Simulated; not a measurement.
## GaN: 6 runs along one coordinate

System: GaN (Cm, 4 atoms in the cell).
Method: DFT r2SCAN, scalar-relativistic, plane waves, PAW, no spin polarisation.

The 6 runs differ only in the geometry, by a shift of atoms along one path in a fixed cell. The shift s is measured from run 4: Ga2 moves along the Cartesian direction (−0.41, 0.82, 0.41), and Ga1, N3 and N4 with it in fixed proportion. The structure derives from a Materials Project entry.

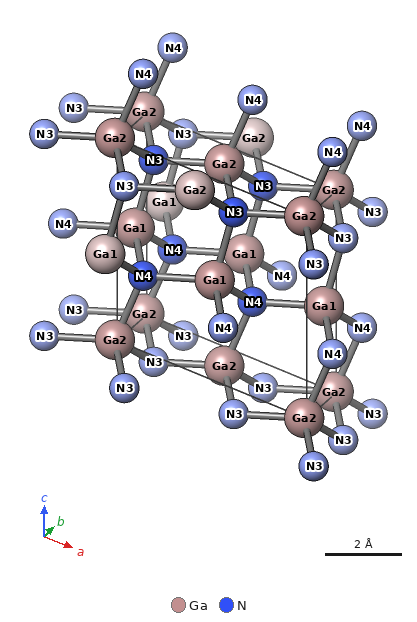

Figure 1. The structure of run 4 (ball-and-stick view of the cell 2 times as large as that of the calculation, set on its symmetry axes, seen slightly off an axis; neighbours outside the cell are drawn fainter; atoms are numbered from 1 in the order of the input). An atom can appear more than once, as a periodic image.

**Input of run 4**
```yaml
crystal:
  lattice:
    - [0.0, -2.2535006075, -2.2535006075]
    - [-2.2535006075, 0.0, -2.2535006075]
    - [2.2535006075, 2.2535006075, -4.507001215]
  atoms:
    - { symbol: Ga, position: [0.5271742859, 0.4864128745, 0.499999965] }
    - { symbol: Ga, position: [-0.0271742859, 0.0135871255, 3.5e-08] }
    - { symbol: "N", position: [0.3533728231, 0.3858135758, 0.8750000254] }
    - { symbol: "N", position: [0.8966271769, 0.8641864242, 0.3749999746] }
basis:
  ecutwfc: 500
kpoints:
  mp_grid: { grid: [12, 12, 10] }
hamiltonian:
  xc: r2scan
scf:
  occupations: { method: gaussian, width: 0.05 }
output:
  forces: true
  stress: true
  eigenvalues: true
```

Command:
```bash
dft run input.yaml --threads 2 --pin off --max-ram 5120MiB --backend cpu --events-out ev --progress --plain --runs-dir out
```

Run 2 differs from it as follows:
```diff
-    - { symbol: Ga, position: [0.5271742859, 0.4864128745, 0.499999965] }
-    - { symbol: Ga, position: [-0.0271742859, 0.0135871255, 3.5e-08] }
-    - { symbol: "N", position: [0.3533728231, 0.3858135758, 0.8750000254] }
-    - { symbol: "N", position: [0.8966271769, 0.8641864242, 0.3749999746] }
+    - { symbol: Ga, position: [0.4456514282, 0.527174251, 0.5000000699] }
+    - { symbol: Ga, position: [0.0543485718, -0.027174251, -6.99e-08] }
+    - { symbol: "N", position: [0.4182543539, 0.3533728484, 0.8749999493] }
+    - { symbol: "N", position: [0.8317456461, 0.8966271516, 0.3750000507] }
```

**Results, with one run withheld**

```tsv
run	shift s of Ga2 (Å)	free energy per atom, from the lowest run given (meV)	pressure (GPa)	gap on the mesh (eV)	force along the path (eV/Å)
1	−0.3750	128.09	−2.84	1.74	3.490
2	−0.2250	?	?	?	?
3	−0.0375	0.00	−1.21	2.12	−0.426
4	0.0000	5.99	−1.32	2.10	−0.854
5	0.0375	16.02	−1.48	2.07	−1.287
6	0.1875	97.39	−2.55	1.83	−3.057
```

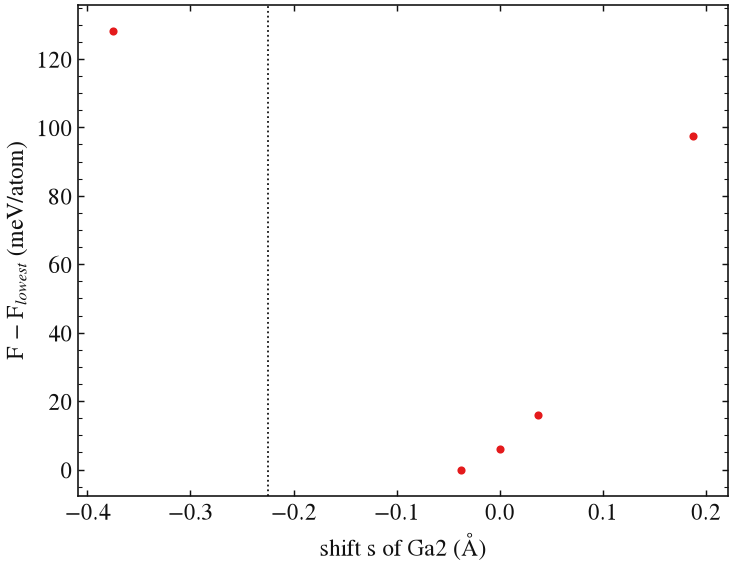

Figure 2. Free energy per atom of the runs given; the dotted line marks run 2.

What should run 2 give?

A cubic polynomial in the coordinate, fitted to the 5 runs given, misses them by at most 0.02 meV per atom. With x = s + 0.0375, it reads F = 0.0073103 + 104.73 x + 1448.8 x² + 41.548 x³ (meV per atom). At run 2 it gives 31.03 meV per atom, and the run itself gives 30.14. The slope of the fit gives a force −dF/ds of 1.737 eV/Å along the path (summed over the atoms that move), and the printed forces give 1.725 eV/Å. The fit has its minimum at s = −0.0737 Å. The fit misses that run by 0.89 meV per atom. The gap on the mesh lies between 1.74 eV (run 1) and 2.12 eV (run 3); run 2 has 2.03 eV. These are gaps of this functional on this mesh, which can miss the band edges; they aren't the measured gap.

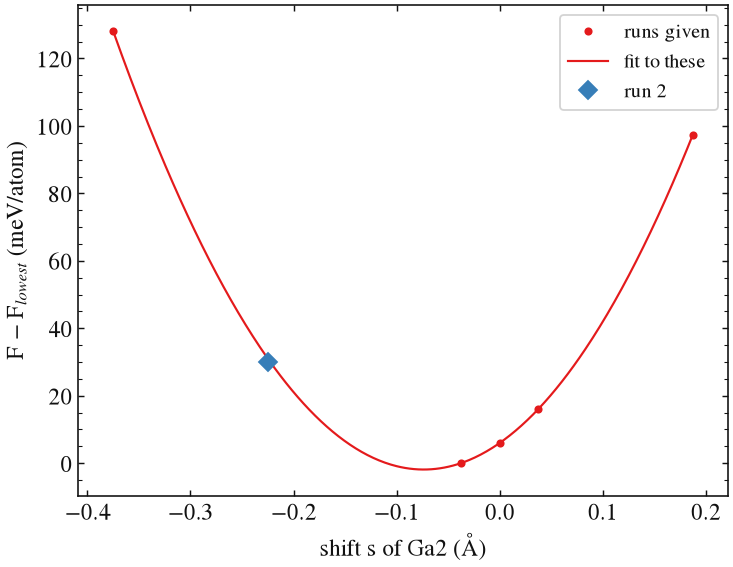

Figure 3. The fit and the withheld run.

**Output, shortened to warnings, some set-up lines, iterations and results (run 2)**
```
Warning: crystal.symmetry: narrowed to the stabiliser of the k-point mesh — unitary ops 2 → 1; excluded 1 operation that carries a point of the 12×12×10 mesh (shift [0, 0, 0]) off the mesh (the run samples exactly the mesh kpoints.mp_grid names, as under crystal.symmetry.detect: false, and its converged state has the mesh's symmetry, not the crystal's; ε∞, the Born charges and the force constants …
Basis set: ecut = 500 eV, 1141 PW (Γ), exchange–correlation on 96×96×180 points (64 copies of the dense FFT grid, shifted against one another)
Symmetry: 1 space group operations
k-points: 724 of 1440 (time reversal used)
Initial density: superposition of atomic densities (neutral atoms: chi_scale 0, normalization atom), corrected by the library's trained network
[...]
SCF iter   1: F=—  HF=-8352.555177 eV  |F-HF|=—  |Δ(HF+E_count)|=         —  Δρ=1.23e-2  dr2=2.68e-2  dr2_τ=1.83e-1  ethr=1.77e-3  ⟨swp⟩=5.1  Hψ=65765  notcnv=0
SCF iter   2: F=—  HF=-8352.616506 eV  |F-HF|=—  |Δ(HF+E_count)|=   6.13e-2  Δρ=4.54e-3  dr2=5.90e-3  dr2_τ=2.12e-4  ethr=7.43e-5  ⟨swp⟩=2.0  Hψ=37655  notcnv=0
SCF iter   3: F=—  HF=-8352.616625 eV  |F-HF|=—  |Δ(HF+E_count)|=   1.20e-4  Δρ=3.15e-3  dr2=1.49e-3  dr2_τ=1.26e-4  ethr=1.64e-5  ⟨swp⟩=2.0  Hψ=30400  notcnv=0
SCF iter   4: F=—  HF=-8352.616796 eV  |F-HF|=—  |Δ(HF+E_count)|=   1.71e-4  Δρ=7.54e-4  dr2=2.04e-4  dr2_τ=6.34e-5  ethr=4.14e-6  ⟨swp⟩=3.0  Hψ=28960  notcnv=0
SCF iter   5: F=—  HF=-8352.616775 eV  |F-HF|=—  |Δ(HF+E_count)|=   2.13e-5  Δρ=1.44e-4  dr2=9.34e-6  dr2_τ=5.47e-7  ethr=5.68e-7  ⟨swp⟩=2.0  Hψ=26898  notcnv=0
SCF iter   6: F=—  HF=-8352.616774 eV  |F-HF|=—  |Δ(HF+E_count)|=   9.38e-7  Δρ=9.83e-5  dr2=4.72e-6  dr2_τ=3.47e-7  ethr=2.60e-8  ⟨swp⟩=2.0  Hψ=27688  notcnv=0
SCF iter   7: F=—  HF=-8352.616773 eV  |F-HF|=—  |Δ(HF+E_count)|=   5.39e-7  Δρ=6.70e-5  dr2=2.05e-6  dr2_τ=5.54e-8  ethr=1.31e-8  ⟨swp⟩=1.9  Hψ=17039  notcnv=0
SCF iter   8: F=—  HF=-8352.616773 eV  |F-HF|=—  |Δ(HF+E_count)|=   3.69e-7  Δρ=1.89e-5  dr2=1.63e-7  dr2_τ=2.97e-9  ethr=5.68e-9  ⟨swp⟩=2.0  Hψ=19826  notcnv=0
SCF iter   9: F=-8352.616773 eV  HF=-8352.616773 eV  |F-HF|=1.52e-9  |Δ(HF+E_count)|=   3.05e-8  Δρ=2.38e-6  dr2=2.62e-9  dr2_τ=3.85e-11  ethr=2.78e-10  ⟨swp⟩=4.0  Hψ=50517  …
SCF 1 converged in 9 iterations: F = -8352.616773 eV  dr2 = 2.62e-9
SCF converged after 9 iterations
Free energy (F): -8352.616773 eV
Harris-Foulkes:  -8352.616773 eV  (|F-HF|=1.52e-9)
Internal energy: -8352.616773 eV  (E = F + TS)
E sigma→0 (E₀):  -8352.616773 eV
Fermi energy:    10.433657 eV
--- Per-component energies (eV) ---
  E_band       = -33.216703
  E_kinetic    = 493.294709
  E_local      = -3900.977602  (includes V_loc(G=0)·N_el)
  E_nonlocal   = 952.628864
  E_hartree    = 1798.660762
  E_xc         = -243.247506
  E_vxc        = -286.859626  (∫ρ·V_xc dr)
  E_paw        = -4274.367670  (= ΣΔE_a)
  E_vpaw       = -904.307477  (= ΣTr[D̂ρ^β])
  E_aug_tail   = -0.000056  (compensation charges beyond the density's cutoff)
  E_vtau       = 15.683733  (kinetic-family band-sum trace: ∫τ·v_τ [+ j·A + Jᵃ·Aᵃ] dr)
  E_ewald      = -3177.243004
  E_core_change = -1.365269  (= ΣΔE_core)
  E_smearing   = -0.000000  (= −TS)
  E_closure    = -0.000000  (closes the sum)
  Σ components = -8352.616773   (vs F -8352.616773, Δ=0.00e0)
--- Forces (eV/Å), atoms counted from 1 ---
  atom   1  Ga     0.39499444    -0.55757841    -0.39499496
  atom   2  Ga    -0.23708972     0.66342126     0.23708976
  atom   3  N     -0.13630550     0.05301024     0.13630291
  atom   4  N     -0.02160624    -0.15886173     0.02160334
  max |Σ_I F_I| component: 8.64e-6 eV/Å
--- Stress (GPa, compression-positive) ---
       -1.128414      -0.125287       0.078175
       -0.125287      -2.861769       0.125306
        0.078175       0.125305      -1.128375
  P = ⅓ Tr σ = -1.7062 GPa (-17.062 kbar)
```

The program warns: the k-point mesh lowers the symmetry that the run can use.

Time and hardware: 6 timed runs behind this (r2SCAN single point; inputs of 4 atoms) took 60 to 69 s of wall time each (median 62 s), on 2 threads of virtual AMD Turin (Zen 5). The hosts were shared, so the times are rough. The program was a development build.
